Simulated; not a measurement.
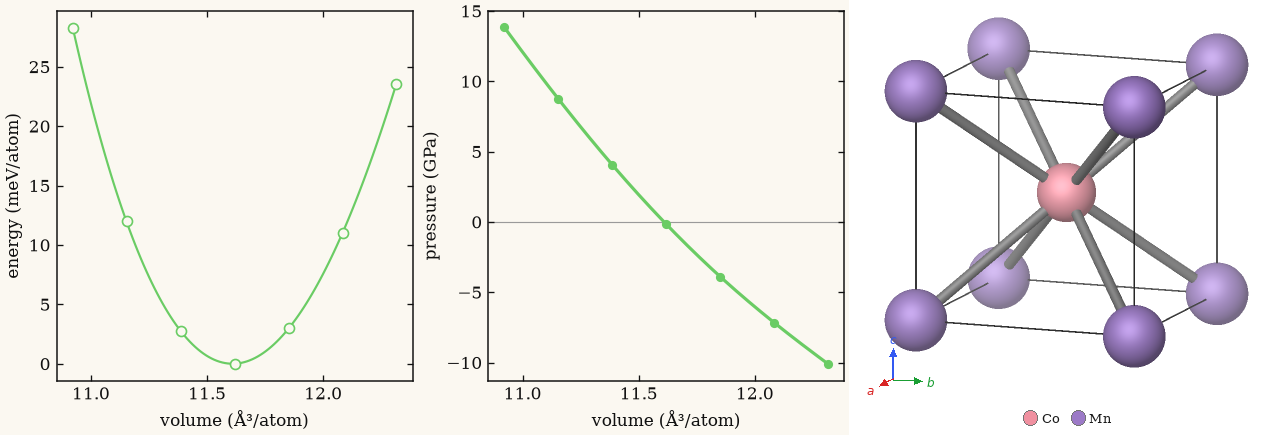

The picture above shows the energy and pressure against volume for MnCo, space group Pm-3m (No. 221). The conventional cell is drawn beside the plot.

The given structure:
```yaml
crystal:
  lattice:
    - [2.85360, 0.00000, 0.00000]
    - [0.00000, 2.85360, 0.00000]
    - [0.00000, 0.00000, 2.85360]
  atoms:
    - { symbol: Co, position: [0.50000, 0.50000, 0.50000] }
    - { symbol: Mn, position: [0.00000, 0.00000, 0.00000] }
```

Calculation: all-electron LAPW DFT, collinear spins; energies at scaled volumes of the given cell, shape and fractions fixed, counted from the fit's minimum, third-order Birch-Murnaghan fit. Level: PBE, collinear spin.

k mesh 9×9×9; occupations Fermi–Dirac; smearing width 0.05 eV; potentials all electron LAPW, scalar relativistic; program settings basis error eV/atom 0.0005.

> How stiff is the solid, and where is its volume at rest?

A third-order Birch–Murnaghan fit gives V0 = 11.61 Å³/atom, B0 = 198 GPa and B′ = 4.8.

> Read off the course of the pressure.

It falls from 13.83 GPa at volume 10.92 Å³/atom to −10.10 GPa at 12.32 Å³/atom, and changes sign near 11.61 Å³/atom.

The PBE equation of state behind this (2 atoms in its input) took 2.1 min (wall time) on 2 threads of Arm Neoverse V1. The host was shared, so the time is rough. The program was a development build.
